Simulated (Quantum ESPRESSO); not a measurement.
**Bands by layer and vacuum level of bilayer T-SnSe2**

Aim: the bands that angle-resolved photoemission would see on bilayer T-SnSe2, and the vacuum level.

Calculated with Quantum ESPRESSO 7.5; DFT, PBEsol, plane waves, ultrasoft GBRV pseudopotentials, scalar-relativistic, in the first sound run; inputs show where later runs differ.

**1. Starting point**

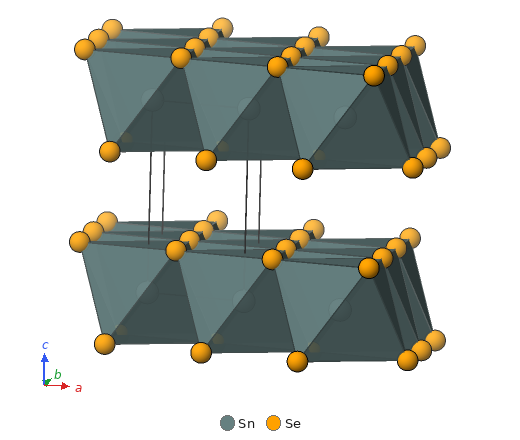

Start, viewed slightly off an axis; tin teal, selenium orange. 2×2×1 cells are drawn. Some periodic images of atoms are drawn too.

**2. The crystal that the slab is cut from: self-consistent run**

The crystal itself, as given and without relaxation, is the reference for what the surface changes.

File scf.in:

```
&control
  calculation = 'scf'
  prefix = 'pes'
  outdir = './tmp'
  pseudo_dir = './pp'
  tprnfor = .true.
  tstress = .true.
/
&system
  ibrav = 0
  nat = 3
  ntyp = 2
  ecutwfc = 40.0
  ecutrho = 200.0
  occupations = 'smearing'
  nbnd = 25
  smearing = 'fd'
  degauss = 0.00147
/
&electrons
  conv_thr = 1.8e-08
  mixing_beta = 0.5
  electron_maxstep = 120
/
ATOMIC_SPECIES
Sn 118.7100 sn_pbesol_v1.4.uspp.F.UPF
Se 78.9710 se_pbesol_v1.uspp.F.UPF
CELL_PARAMETERS angstrom
 3.811000000 0.000000000 0.000000000
 -1.905500000 3.300422814 0.000000000
 0.000000000 0.000000000 6.136000000
ATOMIC_POSITIONS crystal
Sn 0.000000000 0.000000000 0.000000000
Se 0.666666667 0.333333333 0.751000000
Se 0.333333333 0.666666667 0.249000000
K_POINTS automatic
12 12 6 0 0 0
```

Run with:

```bash
$ OMP_NUM_THREADS=1 mpirun -n 4 pw.x -nk 4 -in scf.in > scf.out
```

Log:

```text
Program PWSCF v.7.5 starts

     This program is part of the open-source Quantum ESPRESSO suite
     for quantum simulation of materials; please cite
         "P. Giannozzi et al., J. Phys.:Condens. Matter 21 395502 (2009);
         "P. Giannozzi et al., J. Phys.:Condens. Matter 29 465901 (2017);
         "P. Giannozzi et al., J. Chem. Phys. 152 154105 (2020);
          URL
     in publications or presentations arising from this work. More details at

     Parallel version (MPI & OpenMP), running on       4 processor cores
     Number of MPI processes:                 4
     Threads/MPI process:                     1

     MPI processes distributed on     1 nodes
     171256 MiB available memory on the printing compute node when the environment starts

     Current dimensions of program PWSCF are:
     Max number of different atomic species (ntypx) = 10
     Max number of k-points (npk) =  40000
     Max angular momentum in pseudopotentials (lmaxx) =  4
     Message from routine setup:
     using ibrav=0 with symmetry is DISCOURAGED, use correct ibrav instead

     K-points division:     npool     =       4
     Subspace diagonalization in iterative solution of the eigenvalue problem:
     a serial algorithm will be used

     G-vector sticks info
     --------------------
     sticks:   dense  smooth     PW     G-vecs:    dense   smooth      PW
     Sum         721     583    163                24869    17837    2923

     Using Slab Decomposition

     bravais-lattice index     =            0
     lattice parameter (alat)  =       7.2017  a.u.
     unit-cell volume          =     520.8234 (a.u.)^3
     number of atoms/cell      =            3
     number of atomic types    =            2
     number of electrons       =        26.00
     number of Kohn-Sham states=           25
     kinetic-energy cutoff     =      40.0000  Ry
     charge density cutoff     =     200.0000  Ry
     scf convergence threshold =      1.8E-08
     mixing beta               =       0.5000
     number of iterations used =            8  plain     mixing
     Exchange-correlation= SLA  PW   PSX  PSC
                           (   1   4  10   8   0   0   0)

     celldm(1)=   7.201746  celldm(2)=   0.000000  celldm(3)=   0.000000
     celldm(4)=   0.000000  celldm(5)=   0.000000  celldm(6)=   0.000000

     crystal axes: (cart. coord. in units of alat)
               a(1) = (   1.000000   0.000000   0.000000 )
               a(2) = (  -0.500000   0.866025   0.000000 )
               a(3) = (   0.000000   0.000000   1.610076 )

     reciprocal axes: (cart. coord. in units 2 pi/alat)
               b(1) = (  1.000000  0.577350 -0.000000 )
               b(2) = (  0.000000  1.154701  0.000000 )
               b(3) = (  0.000000 -0.000000  0.621089 )

     PseudoPot. # 1 for Sn read from file:
     ./pp/sn_pbesol_v1.4.uspp.F.UPF
     Pseudo is Ultrasoft + core correction, Zval = 14.0
     Generated by new atomic code, or converted to UPF format
     Using radial grid of  891 points,  6 beta functions with:
                l(1) =   0
                l(2) =   0
                l(3) =   1
                l(4) =   1
                l(5) =   2
                l(6) =   2
     Q(r) pseudized with  8 coefficients,  rinner =    1.350   1.350   1.350
                                                       1.350   1.350

     PseudoPot. # 2 for Se read from file:
     ./pp/se_pbesol_v1.uspp.F.UPF
     Pseudo is Ultrasoft + core correction, Zval =  6.0
     Generated by new atomic code, or converted to UPF format
     Using radial grid of  877 points,  6 beta functions with:
                l(1) =   0
                l(2) =   0
                l(3) =   1
                l(4) =   1
                l(5) =   2
                l(6) =   2
     Q(r) pseudized with  8 coefficients,  rinner =    1.300   1.300   1.300
                                                       1.300   1.300

     atomic species   valence    mass     pseudopotential
     Sn               14.00   118.71000     Sn( 1.00)
     Se                6.00    78.97100     Se( 1.00)

     12 Sym. Ops., with inversion, found

   Cartesian axes

     site n.     atom                  positions (alat units)
         1        Sn     tau(   1) = (   0.0000000   0.0000000   0.0000000  )
         2        Se     tau(   2) = (   0.5000000   0.2886751   1.2091671  )
         3        Se     tau(   3) = (  -0.0000000   0.5773503   0.4009089  )

     number of k points=   100  Fermi-Dirac smearing, width (Ry)=  0.0015

     Number of k-points >= 100: set verbosity='high' to print them.

     Dense  grid:    24869 G-vectors     FFT dimensions: (  36,  36,  54)

     Smooth grid:    17837 G-vectors     FFT dimensions: (  30,  30,  48)

     Estimated max dynamical RAM per process >      61.23 MB

     Estimated total dynamical RAM >     226.72 MB

     Initial potential from superposition of free atoms

     starting charge      24.9998, renormalised to      26.0000
     Starting wfcs are   17 randomized atomic wfcs +    8 random wfcs

     total cpu time spent up to now is        1.2 secs

     per-process dynamical memory:    46.7 Mb

     Self-consistent Calculation

     iteration #  1     ecut=    40.00 Ry     beta= 0.50
     Davidson diagonalization with overlap
     ethr =  1.00E-02,  avg # of iterations =  7.6

     total cpu time spent up to now is        2.7 secs

     total energy              =    -245.45331528 Ry
     estimated scf accuracy    <       0.49938546 Ry

     iteration #  2     ecut=    40.00 Ry     beta= 0.50
     Davidson diagonalization with overlap
     ethr =  1.92E-03,  avg # of iterations =  2.0

     total cpu time spent up to now is        3.6 secs

     total energy              =    -245.57017572 Ry
     estimated scf accuracy    <       0.07301095 Ry

     iteration #  3     ecut=    40.00 Ry     beta= 0.50
     Davidson diagonalization with overlap
     ethr =  2.81E-04,  avg # of iterations =  2.5

     total cpu time spent up to now is        4.5 secs

     total energy              =    -245.58724664 Ry
     estimated scf accuracy    <       0.01131532 Ry

     iteration #  4     ecut=    40.00 Ry     beta= 0.50
     Davidson diagonalization with overlap
     ethr =  4.35E-05,  avg # of iterations =  4.1

     total cpu time spent up to now is        5.5 secs

     total energy              =    -245.58906066 Ry
     estimated scf accuracy    <       0.00094993 Ry

     iteration #  5     ecut=    40.00 Ry     beta= 0.50
     Davidson diagonalization with overlap
     ethr =  3.65E-06,  avg # of iterations =  6.0

     total cpu time spent up to now is        6.7 secs

     total energy              =    -245.58918072 Ry
     estimated scf accuracy    <       0.00001798 Ry

     iteration #  6     ecut=    40.00 Ry     beta= 0.50
     Davidson diagonalization with overlap
     ethr =  6.92E-08,  avg # of iterations =  7.0

     total cpu time spent up to now is        8.2 secs

     total energy              =    -245.58922707 Ry
     estimated scf accuracy    <       0.00000085 Ry

     iteration #  7     ecut=    40.00 Ry     beta= 0.50
     Davidson diagonalization with overlap
     ethr =  3.28E-09,  avg # of iterations =  6.6

     total cpu time spent up to now is        9.6 secs

     total energy              =    -245.58922784 Ry
     estimated scf accuracy    <       0.00000003 Ry

     iteration #  8     ecut=    40.00 Ry     beta= 0.50
     Davidson diagonalization with overlap
     ethr =  1.29E-10,  avg # of iterations =  6.2

     total cpu time spent up to now is       11.1 secs

     End of self-consistent calculation

     Number of k-points >= 100: set verbosity='high' to print the bands.

     the Fermi energy is     6.8858 ev

!    total energy              =    -245.58922788 Ry
     estimated scf accuracy    <          1.8E-09 Ry
     smearing contrib. (-TS)   =      -0.00000000 Ry
     internal energy E=F+TS    =    -245.58922788 Ry

     The total energy is F=E-TS. E is the sum of the following terms:
     one-electron contribution =     -93.76201987 Ry
     hartree contribution      =      61.83416216 Ry
     xc contribution           =    -101.48754284 Ry
     ewald contribution        =    -112.17382734 Ry

     convergence has been achieved in   8 iterations

     Forces acting on atoms (cartesian axes, Ry/au):

     atom    1 type  1   force =     0.00000000    0.00000000    0.00000000
     atom    2 type  2   force =    -0.00000000   -0.00000000   -0.02382690
     atom    3 type  2   force =    -0.00000000   -0.00000000    0.02382690

     Total force =     0.033696     Total SCF correction =     0.000044

     Computing stress (Cartesian axis) and pressure

          total   stress  (Ry/bohr**3)                   (kbar)     P=       24.91
   0.00012679   0.00000000   0.00000000           18.65        0.00        0.00
   0.00000000   0.00012679   0.00000000            0.00       18.65        0.00
   0.00000000   0.00000000   0.00025451            0.00        0.00       37.44

     XML data file, charge density, pseudopotentials, collected wavefunctions

     Called by init_run:

     Called by electrons:

     Called by c_bands:

     Called by *egterg:

     Called by h_psi:
                                        0.00s GPU  (    1261 calls)

     General routines

     Parallel routines

=------------------------------------------------------------------------------=
   JOB DONE.
=------------------------------------------------------------------------------=
```

The job ended after 12 s (4 MPI ranks of Intel Xeon 6975P-C (Granite Rapids), shared host).

This step gave:

* free energy: -3341.4117 eV
* Fermi energy: 6.886 eV
* pressure: 2.491 GPa
* gap on the k-mesh: 0.6362 eV

At this level the gap is 0.64 eV on the k-mesh of the self-consistent run, which can miss the band edges.

[end of part 1 of 8]

[Logs are printed without paths, hosts, clocks, repeated set-up lines and the standing remarks that a program may print on its own settings, such as how far it seeks lower states.]

[Hosts, paths, dates, database ids (printed as entryN), source tags and the programs' standing remarks are cut or masked in the printed files.]

[Maps of the electrostatic potential energy from the unnamed code leave out the sawtooth potential of an applied field or a dipole correction, so their vacuum need not be flat; work functions include it.]
